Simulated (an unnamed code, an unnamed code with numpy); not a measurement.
# Carriers in CSO, part 4 of 4

Aim: where do the bands of CSO have their extrema, how heavy are electrons and holes, and what Seebeck coefficient follows?

unnamed code; DFT PBEsol, scalar-relativistic, plane waves, PAW; PAW set soft_1.

So far, gap on the ground-state mesh (eV): step 2 (a first look on a coarse mesh) 4.92; step 3 (rough relaxation) 4.91; step 4 (relaxing the structure) 4.87; step 5 (tighter thresholds) 4.86.

### 9. Effective masses

Central differences along 13 directions give the curvature at each extremum. Two step lengths are used, which the caption names.

Input file input.yaml:

```yaml
crystal:
  lattice:
    - [2.7403321545, -3.2782401587, -0.0359321691]
    - [2.7403321545, 3.2782401587, -0.0359321691]
    - [-1.0358260523, 0.0, 4.0800466303]
  atoms:
    - { symbol: C, position: [0.5806909415, 0.5806909415, 0.2497854954] }
    - { symbol: S, position: [0.3194175825, 0.3194175825, 0.9892737687] }
    - { symbol: O, position: [0.7757024761, 0.7757024761, 0.4442197357] }
kpoints:
  mp_grid: { grid: [6, 6, 6] }
hamiltonian:
  xc: pbesol
  pseudopotentials: { kind: paw, paw: { folder: soft_1 }, xc_functional: pbe }
scf:
  occupations: { method: gaussian, width: 0.01 }
  n_extra_bands: 9
output:
  eigenvalues: true
  eigenstates:
    kpoints:
      - [0.091171234, -0.13043625, 0.087035678]
      - [0.094660334, -0.126947151, 0.085716823]
      - [0.086997249, -0.126262265, 0.087035678]
      - [0.091125484, -0.130482, 0.092230554]
      - [0.090686947, -0.125017631, 0.086103106]
      - [0.096589853, -0.130920537, 0.086103106]
      - [0.09360605, -0.128001434, 0.089776439]
      - [0.09367075, -0.127936734, 0.082429774]
      [... 257 more points cut here ...]
checkpoint:
  read: start.run
  write: ck
  compress: false
  write_wavefunctions: false
  write_every: 100000
```

The run is started by

```console
> dft run input.yaml --threads 4 --pin off --max-ram 10240MiB --backend cpu --events-out ev --progress --plain --runs-dir out
```

Numbers of over 12 decimals in the logs are rounded to 6 here.

Log:

```text
[...]
Crystal: 3 atoms, lattice volume = 73.062 Å³
Basis set: ecut = 420 eV, 1407 PW (Γ)
Bands: 17, of which v1, the nominal top of the filled ones, is band 8 counted from 1 (7 counted from 0)
Symmetry: 2 space group operations
[...]
k-points: 68 of 216 (time reversal used)
[...]
SCF iter   3: F=-1691.299180 eV  HF=-1691.299180 eV  |F-HF|=3.86e-8  |Δ(HF+E_count)|=   5.99e-8  Δρ=9.62e-6  dr2=5.61e-8  ethr=6.25e-10  ⟨swp⟩=1.6  Hψ=3203  notcnv=0
SCF 1 converged in 3 iterations: F = -1691.299180 eV  dr2 = 5.61e-8
[...]
SCF converged after 3 iterations
Free energy (F): -1691.299180 eV
[...]
Internal energy: -1691.299180 eV  (E = F + TS)
E sigma→0 (E₀):  -1691.299180 eV
Fermi energy:    0.935517 eV
[...]
--- Band table (eV; the first three rows and the last of 68) ---
  k-point 0: bands = [... 4 lower, -5.7577, -5.5394, -1.6512, -1.6319, 3.3978, 3.4072, 4.0957, 7.0536, ... 5 higher]
  k-point 1: bands = [... 4 lower, -5.7723, -5.6380, -1.7343, -1.6153, 3.4367, 3.5174, 4.5874, 7.0314, ... 5 higher]
  k-point 2: bands = [... 4 lower, -5.7875, -5.7779, -1.9213, -1.5422, 3.5143, 3.8452, 5.6521, 7.0021, ... 5 higher]
  k-point 67: bands = [... 4 lower, -6.1074, -6.0621, -2.0649, -2.0403, 4.2119, 4.2272, 6.0259, 8.0329, ... 5 higher]
```

It took 7.7 s on 4 threads of Arm Neoverse V1, shared host; peak memory 0.4 GiB.

Numbers from this step:

| Item | Value |
| --- | --- |
| gap | 4.837 eV |
| least direct gap at the extrema | 5.001 eV |

Principal masses from central differences at 0.008 and 0.03 1/Å; none where several bands meet, where no mass tensor could be fitted or where the gap at the point is too small for a parabola. Band extrema:

| band | point | k1 | k2 | k3 | valleys in the zone | degeneracy | E - E_VBM (eV) | direct gap there (eV) | m1 (m_e) | m2 (m_e) | m3 (m_e) | DOS mass of one valley (m_e) | conductivity mass (m_e) | non-parabolicity (1/eV) |
| --- | --- | --- | --- | --- | --- | --- | --- | --- | --- | --- | --- | --- | --- | --- |
| conduction | (0.09,-0.13,0.09) | 0.0912 | -0.1304 | 0.087 | 4 | 1 | 4.837 | 5.001 | 1.07 | 1.94 | 4.08 | 2.04 | 1.77 | - |
| conduction | (0.09,0.09,-0.13) | 0.0916 | 0.0916 | -0.1277 | 2 | 1 | 4.842 | 5.002 | 1.1 | 1.95 | 4.44 | 2.12 | 1.82 | - |
| conduction | Y | -0.5 | -0.5 | 0 | 1 | 1 | 4.919 | 5.064 | 0.959 | 7.67 | 10.7 | 4.29 | 2.37 | - |
| valence | V_2 | 0 | -0.5 | 0 | 2 | 1 | 0 | 5.043 | 2.8 | 5.24 | 12.5 | 5.68 | 4.78 | - |
| valence | A | 0 | 0 | -0.5 | 1 | 1 | -0.0091 | 5.058 | 2.89 | 5.1 | 14.2 | 5.93 | 4.9 | - |

Cartesian directions of the cell. Directional masses, by row:

| band | point | branch from the edge | offset from the edge (eV) | m along 100 (m_e) | m along 010 (m_e) | m along 001 (m_e) | m along 110 (m_e) | m along 101 (m_e) | m along 011 (m_e) | m along 111 (m_e) |
| --- | --- | --- | --- | --- | --- | --- | --- | --- | --- | --- |
| conduction | (0.09,-0.13,0.09) | 1 | 0 | 1.44 | 2.12 | 1.91 | 1.41 | 1.1 | 2.2 | 1.23 |
| conduction | (0.09,0.09,-0.13) | 1 | 0 | 1.56 | 4.39 | 1.27 | 2.32 | 1.11 | 1.98 | 1.49 |
| conduction | Y | 1 | 0 | 4.67 | 7.59 | 1.08 | 5.71 | 1.12 | 1.91 | 1.58 |
| valence | V_2 | 1 | 0 | 5.02 | 4.64 | 4.69 | 5.55 | 11.8 | 3.61 | 6.6 |
| valence | A | 1 | 0 | 9.81 | 2.89 | 6.04 | 4.48 | 12.6 | 3.92 | 5.95 |

The refined gap is 4.837 eV, 25 meV under the value on the ground-state mesh, which misses an extremum.

### 10. Boltzmann transport at constant relaxation time

The bands are interpolated by star functions and summed on a fine mesh. With rigid bands and one relaxation time τ, the Seebeck coefficient is free of τ and the conductivities scale with it.

This step: DFT PBEsol, scalar-relativistic, plane waves, PAW; PAW set soft_1 (unnamed code with numpy post-processing).

Numbers from this step:

```
hole density-of-states mass at 300 K     : 11.5 m_e, all valleys
electron density-of-states mass at 300 K : 7.02 m_e, all valleys; rough where light
gap used                                 : 4.837 eV
```

Rigid bands, constant relaxation time; rows that the mesh does not resolve are left out. Transport, by row, the first 40 of 48 rows:

| T (K) | doping (cm^-3, + holes) | mu - E_VBM (eV) | S x (uV/K) | S y (uV/K) | S z (uV/K) | sigma/tau x (1/(Ω m s)) | sigma/tau y (1/(Ω m s)) | sigma/tau z (1/(Ω m s)) | kappa_e/tau x (W/(m K s)) | kappa_e/tau y (W/(m K s)) | kappa_e/tau z (W/(m K s)) | S² sigma/tau x (W/(m K² s)) | S² sigma/tau y (W/(m K² s)) | S² sigma/tau z (W/(m K² s)) | R_H, B along z (cm³/C) | Lorenz number (1e-8 V²/K²) | conductivity mass (m_e) | minority/majority carriers | mean S with tau ~ 1/DOS (uV/K) |
| --- | --- | --- | --- | --- | --- | --- | --- | --- | --- | --- | --- | --- | --- | --- | --- | --- | --- | --- | --- |
| 300 | -1.00e21 | 4.872 | -183.3 | -152.4 | -183.1 | 1.02e19 | 4.77e18 | 9.26e18 | 7.21e13 | 3.10e13 | 6.48e13 | 3.42e11 | 1.11e11 | 3.10e11 | -0.0056 | 2.31 | 3.49 | 1.40e-82 | -99.4 |
| 300 | -3.00e20 | 4.831 | -263.8 | -232.3 | -265.5 | 3.21e18 | 1.71e18 | 2.91e18 | 2.28e13 | 9.77e12 | 2.02e13 | 2.23e11 | 9.21e10 | 2.05e11 | -0.0197 | 2.25 | 3.24 | 2.30e-81 | -186.5 |
| 300 | -1.00e20 | 4.799 | -351.2 | -320.3 | -354 | 1.10e18 | 6.04e17 | 9.87e17 | 7.62e12 | 3.27e12 | 6.75e12 | 1.35e11 | 6.20e10 | 1.24e11 | -0.0598 | 2.19 | 3.15 | 2.30e-80 | -277 |
| 300 | -3.00e19 | 4.767 | -452.4 | -421.8 | -455.6 | 3.31e17 | 1.85e17 | 2.98e17 | 2.29e12 | 9.81e11 | 2.02e12 | 6.78e10 | 3.30e10 | 6.19e10 | -0.2 | 2.17 | 3.11 | 2.70e-79 | -379.4 |
| 300 | -1.00e19 | 4.738 | -546.3 | -515.8 | -549.7 | 1.11e17 | 6.22e16 | 9.95e16 | 7.63e11 | 3.27e11 | 6.74e11 | 3.30e10 | 1.65e10 | 3.01e10 | -0.602 | 2.16 | 3.1 | 2.50e-78 | -473.6 |
| 300 | -3.00e18 | 4.707 | -649.8 | -619.3 | -653.3 | 3.32e16 | 1.87e16 | 2.99e16 | 2.29e11 | 9.81e10 | 2.02e11 | 1.40e10 | 7.17e9 | 1.27e10 | -2.01 | 2.16 | 3.1 | 2.80e-77 | -577.2 |
| 300 | -1.00e18 | 4.678 | -744.4 | -713.9 | -747.9 | 1.11e16 | 6.24e15 | 9.96e15 | 7.63e10 | 3.27e10 | 6.74e10 | 6.14e9 | 3.18e9 | 5.57e9 | -6.02 | 2.16 | 3.1 | 2.50e-76 | -671.9 |
| 300 | -1.00e17 | 4.619 | -942.8 | -912.3 | -946.3 | 1.11e15 | 6.24e14 | 9.96e14 | 7.63e9 | 3.27e9 | 6.74e9 | 9.85e8 | 5.19e8 | 8.92e8 | -60.2 | 2.16 | 3.1 | 2.50e-74 | -870.3 |
| 300 | 1.00e17 | 0.2376 | 1010 | 992 | 1013 | 4.44e14 | 5.02e14 | 5.12e14 | 2.05e9 | 2.02e9 | 2.37e9 | 4.53e8 | 4.94e8 | 5.25e8 | 56.4 | 1.47 | 5.8 | 2.50e-74 | 945.2 |
| 300 | 1.00e18 | 0.178 | 811.5 | 793.6 | 814.2 | 4.44e15 | 5.02e15 | 5.12e15 | 2.05e10 | 2.02e10 | 2.37e10 | 2.92e9 | 3.16e9 | 3.40e9 | 5.64 | 1.47 | 5.8 | 2.50e-76 | 746.8 |
| 300 | 3.00e18 | 0.1496 | 716.8 | 698.9 | 719.5 | 1.33e16 | 1.50e16 | 1.54e16 | 6.15e10 | 6.05e10 | 7.12e10 | 6.85e9 | 7.35e9 | 7.96e9 | 1.88 | 1.47 | 5.8 | 2.80e-77 | 652.1 |
| 300 | 1.00e19 | 0.1184 | 613.1 | 595.2 | 615.8 | 4.44e16 | 5.01e16 | 5.12e16 | 2.05e11 | 2.02e11 | 2.37e11 | 1.67e10 | 1.78e10 | 1.94e10 | 0.564 | 1.47 | 5.8 | 2.50e-78 | 548.5 |
| 300 | 3.00e19 | 0.0899 | 518.6 | 500.7 | 521.3 | 1.33e17 | 1.50e17 | 1.54e17 | 6.15e11 | 6.05e11 | 7.11e11 | 3.58e10 | 3.77e10 | 4.17e10 | 0.188 | 1.47 | 5.81 | 2.80e-79 | 454.1 |
| 300 | 1.00e20 | 0.0582 | 415.4 | 397.3 | 418 | 4.42e17 | 4.99e17 | 5.11e17 | 2.05e12 | 2.01e12 | 2.37e12 | 7.63e10 | 7.87e10 | 8.93e10 | 0.0563 | 1.48 | 5.82 | 2.40e-80 | 351.2 |
| 300 | 3.00e20 | 0.0282 | 322.1 | 303.7 | 324.7 | 1.32e18 | 1.48e18 | 1.52e18 | 6.11e12 | 6.01e12 | 7.08e12 | 1.37e11 | 1.36e11 | 1.61e11 | 0.0187 | 1.48 | 5.87 | 2.50e-81 | 259 |
| 300 | 1.00e21 | -0.0083 | 222.9 | 203.5 | 225.3 | 4.28e18 | 4.73e18 | 4.97e18 | 2.01e13 | 1.97e13 | 2.32e13 | 2.13e11 | 1.96e11 | 2.52e11 | 0.00554 | 1.5 | 6.04 | 1.90e-82 | 162.8 |
| 600 | -1.00e21 | 4.816 | -272.5 | -254.2 | -270.9 | 9.44e18 | 3.62e18 | 8.53e18 | 8.58e13 | 3.62e13 | 7.65e13 | 7.01e11 | 2.34e11 | 6.26e11 | -0.0046 | 1.53 | 3.92 | 1.10e-40 | -212.1 |
| 600 | -3.00e20 | 4.749 | -371.4 | -350.5 | -370.1 | 2.87e18 | 1.14e18 | 2.59e18 | 2.66e13 | 1.14e13 | 2.37e13 | 3.96e11 | 1.41e11 | 3.55e11 | -0.0161 | 1.56 | 3.84 | 1.40e-39 | -305.4 |
| 600 | -1.00e20 | 4.691 | -464.4 | -442.8 | -463.4 | 9.61e17 | 3.88e17 | 8.68e17 | 8.97e12 | 3.85e12 | 7.97e12 | 2.07e11 | 7.61e10 | 1.86e11 | -0.0491 | 1.56 | 3.81 | 1.30e-38 | -397 |
| 600 | -3.00e19 | 4.628 | -567.6 | -545.7 | -566.6 | 2.89e17 | 1.17e17 | 2.61e17 | 2.70e12 | 1.16e12 | 2.40e12 | 9.30e10 | 3.49e10 | 8.37e10 | -0.165 | 1.57 | 3.8 | 1.40e-37 | -499.7 |
| 600 | -1.00e19 | 4.571 | -662.1 | -640.2 | -661.1 | 9.63e16 | 3.91e16 | 8.70e16 | 9.01e11 | 3.87e11 | 8.01e11 | 4.22e10 | 1.60e10 | 3.80e10 | -0.495 | 1.57 | 3.8 | 1.30e-36 | -594.1 |
| 600 | -3.00e18 | 4.508 | -765.8 | -743.8 | -764.8 | 2.89e16 | 1.17e16 | 2.61e16 | 2.70e11 | 1.16e11 | 2.40e11 | 1.69e10 | 6.50e9 | 1.53e10 | -1.65 | 1.57 | 3.8 | 1.40e-35 | -697.7 |
| 600 | -1.00e18 | 4.452 | -860.5 | -838.5 | -859.4 | 9.63e15 | 3.92e15 | 8.70e15 | 9.02e10 | 3.88e10 | 8.01e10 | 7.13e9 | 2.75e9 | 6.43e9 | -4.95 | 1.57 | 3.8 | 1.30e-34 | -792.3 |
| 600 | -1.00e17 | 4.333 | -1059 | -1037 | -1058 | 9.63e14 | 3.92e14 | 8.70e14 | 9.02e9 | 3.88e9 | 8.01e9 | 1.08e9 | 4.21e8 | 9.74e8 | -49.5 | 1.57 | 3.8 | 1.30e-32 | -990.8 |
| 600 | 1.00e17 | 0.5364 | 1087 | 1062 | 1084 | 3.42e14 | 3.37e14 | 3.96e14 | 2.67e9 | 2.10e9 | 2.77e9 | 4.04e8 | 3.80e8 | 4.65e8 | 50.5 | 1.17 | 7.86 | 1.30e-32 | 1036 |
| 600 | 1.00e18 | 0.4174 | 888.3 | 863.3 | 885.1 | 3.42e15 | 3.37e15 | 3.96e15 | 2.67e10 | 2.10e10 | 2.77e10 | 2.70e9 | 2.51e9 | 3.10e9 | 5.05 | 1.17 | 7.86 | 1.30e-34 | 837.4 |
| 600 | 3.00e18 | 0.3605 | 793.7 | 768.6 | 790.5 | 1.03e16 | 1.01e16 | 1.19e16 | 8.02e10 | 6.29e10 | 8.31e10 | 6.47e9 | 5.97e9 | 7.42e9 | 1.68 | 1.17 | 7.86 | 1.40e-35 | 742.8 |
| 600 | 1.00e19 | 0.2983 | 689.9 | 664.9 | 686.7 | 3.42e16 | 3.37e16 | 3.96e16 | 2.67e11 | 2.10e11 | 2.77e11 | 1.63e10 | 1.49e10 | 1.87e10 | 0.505 | 1.17 | 7.86 | 1.30e-36 | 639 |
| 600 | 3.00e19 | 0.2414 | 595.3 | 570.2 | 592.1 | 1.03e17 | 1.01e17 | 1.19e17 | 8.02e11 | 6.29e11 | 8.31e11 | 3.64e10 | 3.28e10 | 4.16e10 | 0.168 | 1.17 | 7.87 | 1.40e-37 | 544.5 |
| 600 | 1.00e20 | 0.1788 | 491.7 | 466.6 | 488.4 | 3.41e17 | 3.35e17 | 3.95e17 | 2.67e12 | 2.09e12 | 2.77e12 | 8.25e10 | 7.30e10 | 9.42e10 | 0.0504 | 1.17 | 7.89 | 1.30e-38 | 441 |
| 600 | 3.00e20 | 0.121 | 397.3 | 372.2 | 393.9 | 1.02e18 | 9.96e17 | 1.18e18 | 8.01e12 | 6.27e12 | 8.30e12 | 1.61e11 | 1.38e11 | 1.83e11 | 0.0167 | 1.18 | 7.94 | 1.40e-39 | 347.2 |
| 600 | 1.00e21 | 0.0553 | 294.7 | 269.4 | 290.9 | 3.33e18 | 3.22e18 | 3.85e18 | 2.66e13 | 2.07e13 | 2.75e13 | 2.89e11 | 2.33e11 | 3.26e11 | 0.00486 | 1.2 | 8.13 | 1.20e-40 | 246.4 |
| 900 | -1.00e21 | 4.746 | -308 | -297.3 | -305.9 | 8.63e18 | 3.06e18 | 7.76e18 | 8.93e13 | 3.34e13 | 7.90e13 | 8.19e11 | 2.71e11 | 7.26e11 | -0.00373 | 1.15 | 4.34 | 1.60e-26 | -275.1 |
| 900 | -3.00e20 | 4.648 | -410.7 | -398.9 | -408.7 | 2.61e18 | 9.42e17 | 2.35e18 | 2.71e13 | 1.03e13 | 2.39e13 | 4.41e11 | 1.50e11 | 3.92e11 | -0.013 | 1.15 | 4.3 | 1.90e-25 | -373.7 |
| 900 | -1.00e20 | 4.562 | -505 | -492.8 | -503 | 8.73e17 | 3.16e17 | 7.85e17 | 9.06e12 | 3.46e12 | 8.01e12 | 2.23e11 | 7.68e10 | 1.99e11 | -0.0394 | 1.15 | 4.28 | 1.70e-24 | -466.9 |
| 900 | -3.00e19 | 4.468 | -608.6 | -596.3 | -606.7 | 2.62e17 | 9.52e16 | 2.36e17 | 2.72e12 | 1.04e12 | 2.40e12 | 9.71e10 | 3.38e10 | 8.68e10 | -0.132 | 1.15 | 4.28 | 1.90e-23 | -570.1 |
| 900 | -1.00e19 | 4.383 | -703.3 | -690.9 | -701.3 | 8.74e16 | 3.17e16 | 7.86e16 | 9.07e11 | 3.47e11 | 8.02e11 | 4.32e10 | 1.52e10 | 3.87e10 | -0.396 | 1.15 | 4.27 | 1.70e-22 | -664.6 |
| 900 | -3.00e18 | 4.289 | -807 | -794.7 | -805 | 2.62e16 | 9.52e15 | 2.36e16 | 2.72e11 | 1.04e11 | 2.41e11 | 1.71e10 | 6.02e9 | 1.53e10 | -1.32 | 1.15 | 4.27 | 1.90e-21 | -768.3 |
| 900 | -1.00e18 | 4.204 | -901.7 | -889.3 | -899.7 | 8.74e15 | 3.18e15 | 7.86e15 | 9.07e10 | 3.47e10 | 8.02e10 | 7.11e9 | 2.51e9 | 6.37e9 | -3.96 | 1.15 | 4.27 | 1.70e-20 | -863 |
| 900 | -1.00e17 | 4.025 | -1100 | -1088 | -1098 | 8.74e14 | 3.18e14 | 7.86e14 | 9.07e9 | 3.47e9 | 8.02e9 | 1.06e9 | 3.76e8 | 9.48e8 | -39.6 | 1.15 | 4.27 | 1.70e-18 | -1061 |

Mean of the diagonal. Seebeck coefficient against p-type doping:

| p-type doping (cm^-3) | 300 K (μV/K) | 600 K (μV/K) | 900 K (μV/K) |
| --- | --- | --- | --- |
| 1.0e17 | 1005 | 1077 | 1111 |
| 1.0e18 | 806 | 879 | 912 |
| 3.0e18 | 712 | 784 | 818 |
| 1.0e19 | 608 | 680 | 714 |
| 3.0e19 | 514 | 586 | 619 |
| 1.0e20 | 410 | 482 | 516 |
| 3.0e20 | 317 | 388 | 421 |
| 1.0e21 | 217 | 285 | 318 |

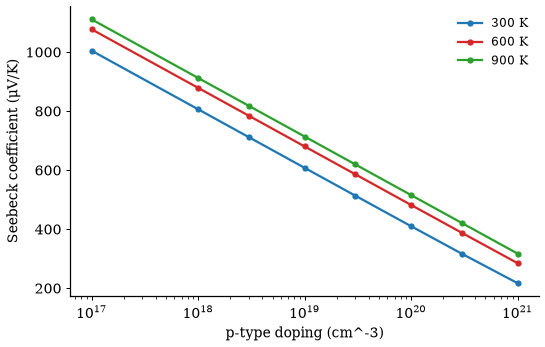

Seebeck coefficient against p-type doping.

The density of states has structure finer than the step of the table below, so its rows give means over 0.5 eV, whole bins alone (the curve runs from -1.5 to 6.3 eV). Peaks (eV: height): -0.22: 11.1, -0.14: 12.4, 4.98: 7.47.

Density of states against energy, zero at the valence-band maximum; means over each step:

| energy (eV) | density of states (states/eV/cell) |
| --- | --- |
| -1.0 | 0 |
| -0.5 | 3.82 |
| 0.0 | 4.18 |
| 0.5 | 0 |
| 1.0 | 0 |
| 1.5 | 0 |
| 2.0 | 0 |
| 2.5 | 0 |
| 3.0 | 0 |
| 3.5 | 0 |
| 4.0 | 0 |
| 4.5 | 0 |
| 5.0 | 4.69 |
| 5.5 | 3.32 |
| 6.0 | 0.129 |

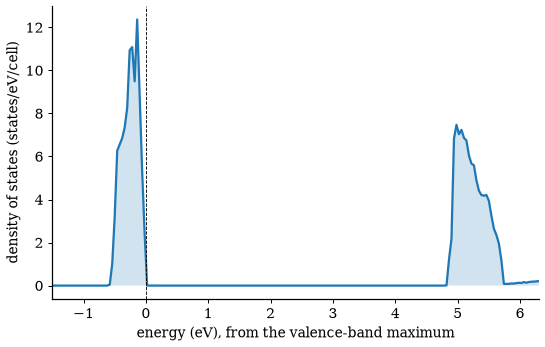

Density of states against energy.

Settings: bands on 10×10×10 points, 1589 star functions (5 a point), sums on 50×50×50; no shift of the gap.

The thermal density-of-states mass of electrons, 7.0 mₑ, differs from 5.1 mₑ from the curvature and the valley count: further valleys within a few kT add their states.

### 11. Results

```yaml
gap: 4.837 eV, indirect
valence_band_maximum: V2
conduction_band_minimum: k = (0.09, -0.13, 0.09)
electron_masses_m: 1.07, 1.94, 4.08
electron_valleys: 4
hole_masses_m: 2.8, 5.24, 12.5
hole_valleys: 2
seebeck_coefficient_at_300_k_n_type_1e19_cm_minus3_x_y_z: -546, -516, -550 µV/K
seebeck_coefficient_at_300_k_p_type_1e19_cm_minus3_x_y_z: 613, 595, 616 µV/K
```

CSO has an indirect gap of 4.84 eV at this level, from V2 to k = (0.09, -0.13, 0.09), with conductivity masses of 1.8 mₑ (from the curvature) for electrons and 4.8 mₑ for holes. The thermal electron mass at 300 K is 3.1 mₑ, far from the curvature value, so the band is not a simple parabola over kT or further valleys take part. The conduction valley is strongly anisotropic: its heaviest mass is 3.8 times its lightest. A second conduction valley lies only 0.005 eV higher, about kT at 300 K or less and within the error of the functional, so it shares the electrons and the place of the minimum is not settled. At 1e20 cm⁻³ and 300 K the power factor over τ is larger for electrons, by a factor of 1.3; equal relaxation times are assumed, which favours heavy bands. Between 1e17 and 1e18 cm⁻³ the Seebeck coefficient of holes falls by 198 µV/K, the (k/e) ln 10 = 198 µV/K a decade of a non-degenerate gas. At 300 K and 1e18 cm⁻³ the holes give a Lorenz number of 1.47e-8 V²/K², against 1.86e-8 for one parabolic band: bands that are flat along one direction or narrow against kT pull it down (1.49e-8 in two dimensions). At 300 K and 1e18 cm⁻³ the electrons give a Lorenz number of 2.16e-8 V²/K², against 1.86e-8 for one parabolic band: non-parabolic or further bands raise it, and so does an edge that the interpolation resolves poorly, so the value is rough. Holes this heavy tend to trap themselves as small polarons, for which band transport fails. Semilocal functionals usually give gaps that are too small, and light masses that are too light along with them. The PAW files were made for PBE, whichever functional acts on the valence electrons. Heavy hole masses rest on level differences of a few meV, which the changing plane-wave count disturbs at this cutoff; they can be off by a quarter.

[Launcher and loader lines and one remark on files are left out of these logs.]

[Logs are printed without paths, hosts, clocks, repeated set-up lines and the standing remarks that a program may print on its own settings, such as how far it seeks lower states.]

[Hosts, paths, dates, database ids (printed as entryN), source tags and the programs' standing remarks are cut or masked in the printed files.]
